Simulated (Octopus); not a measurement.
System: Sc, space group P6_3/mmc (No. 194).

Starting cell:
```yaml
crystal:
  lattice:
    - [3.30900, 0.00000, 0.00000]
    - [-1.65450, 2.86568, 0.00000]
    - [0.00000, 0.00000, 5.27330]
  atoms:
    - { symbol: Sc, position: [0.66667, 0.33333, 0.75000] }
    - { symbol: Sc, position: [0.33333, 0.66667, 0.25000] }
```

Method: DFT on a real-space grid with pseudopotentials, no spin polarisation; energies at scaled volumes of the given cell, shape and fractions fixed, counted from the fit's minimum, third-order Birch-Murnaghan fit (Octopus 16.4). Level: PBEsol.

```csv
setting,value
k mesh,9×9×5
occupations,Fermi–Dirac
smearing width,0.05 eV
potentials,pseudodojo_pbesol
program settings,"grid points 26,26,41"
```

Predict the energy against volume. The volume takes the values 23.50, 24.00, 24.50, 25.00, 25.50, 26.00 Å³/atom.

A third-order Birch–Murnaghan fit gives V0 = 23.67 Å³/atom, B0 = 58.7 GPa and B′ = 3.8. The energy rises from 0.21 meV/atom at volume 23.50 Å³/atom to 36.20 meV/atom at 26.00 Å³/atom.

```csv
volume (Å³/atom),energy (meV/atom)
23.50,0.21
24.00,0.86
24.50,5.01
25.00,12.66
25.50,23.00
26.00,36.20
```

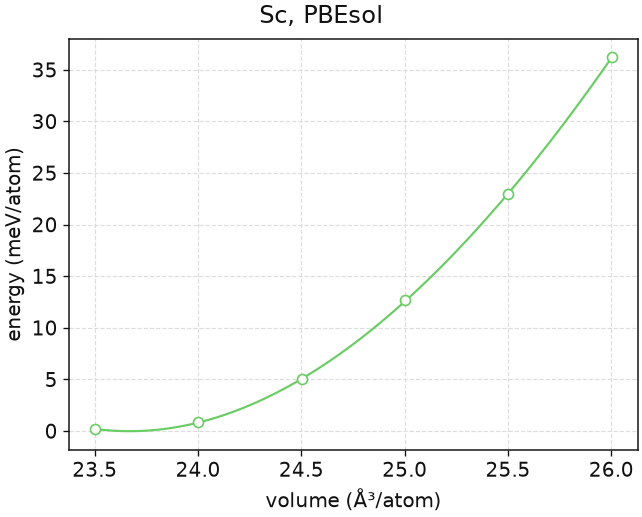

Note: shape and atomic fractions are frozen while scaling, which makes layered, chain and framework solids too stiff.

Cost: 7 timed runs behind this (PBEsol equation of state; inputs of 2 atoms) took 9.1 to 59 min of wall time each (median 9.9 min), on one thread of Arm Neoverse V1. The hosts were shared, so the times are rough.
